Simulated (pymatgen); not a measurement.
# Sr₄As₂O seen with X-rays and with neutrons

Sr₄As₂O, tetragonal, space group I4/mmm (No. 139), a = 4.858 Å and c = 16.349 Å (computed by DFT). The two patterns below are simulations from the same structure, for Cu Kα radiation (1.5418 Å) and neutrons of 2.52 Å (without magnetic scattering). The axis Q = 4π sin θ/λ doesn’t depend on the wavelength, so lines of the same planes stand at the same place.

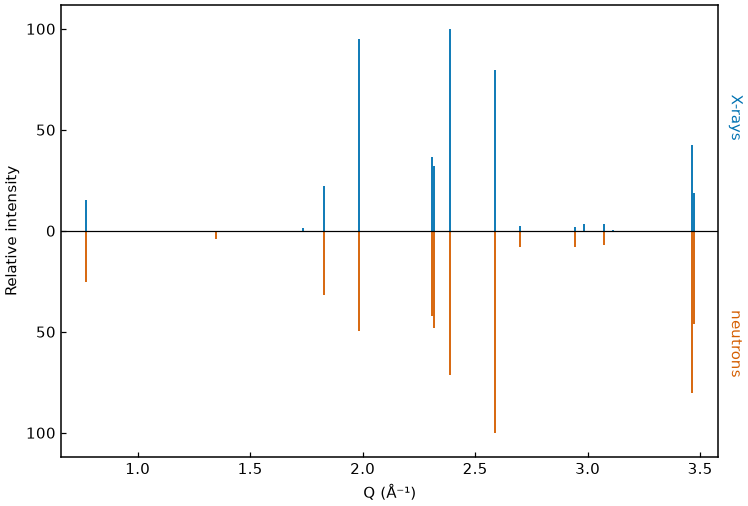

In the range that both cover, (114) (d = 2.630 Å) is the strongest line with X-rays and (200) (d = 2.429 Å) with neutrons. (206) goes from 43 % with X-rays to 80 % with neutrons. (112) goes from 95 % with X-rays to 50 % with neutrons. X-rays scatter from electrons, so Sr with 38 of them outweighs O with 8, and the atoms' scattering falls off towards high Q. Neutrons scatter from nuclei, without such a fall-off, and with scattering lengths that have nothing to do with the number of electrons: 7.0 fm for Sr, 6.6 fm for As and 5.8 fm for O. The X-ray pattern was computed with the atoms at rest, the neutron pattern with B factors of 1.4 to 2.1 Å². Both patterns are scaled to their strongest line in the range shown; lines under about 2 % are missing. The structure is taken as given: this run doesn't tell whether it is the form that the compound takes at room conditions.

Wall times of the underlying runs (pymatgen, Sr4As2O), all on 1 thread of Intel Xeon Platinum 8259CL at 2.50GHz (Skylake/Cascade Lake), shared host:

| run | wall time |
| --- | --- |
| X-ray powder pattern | 1.8 s |
| neutron powder pattern | 2.3 s |
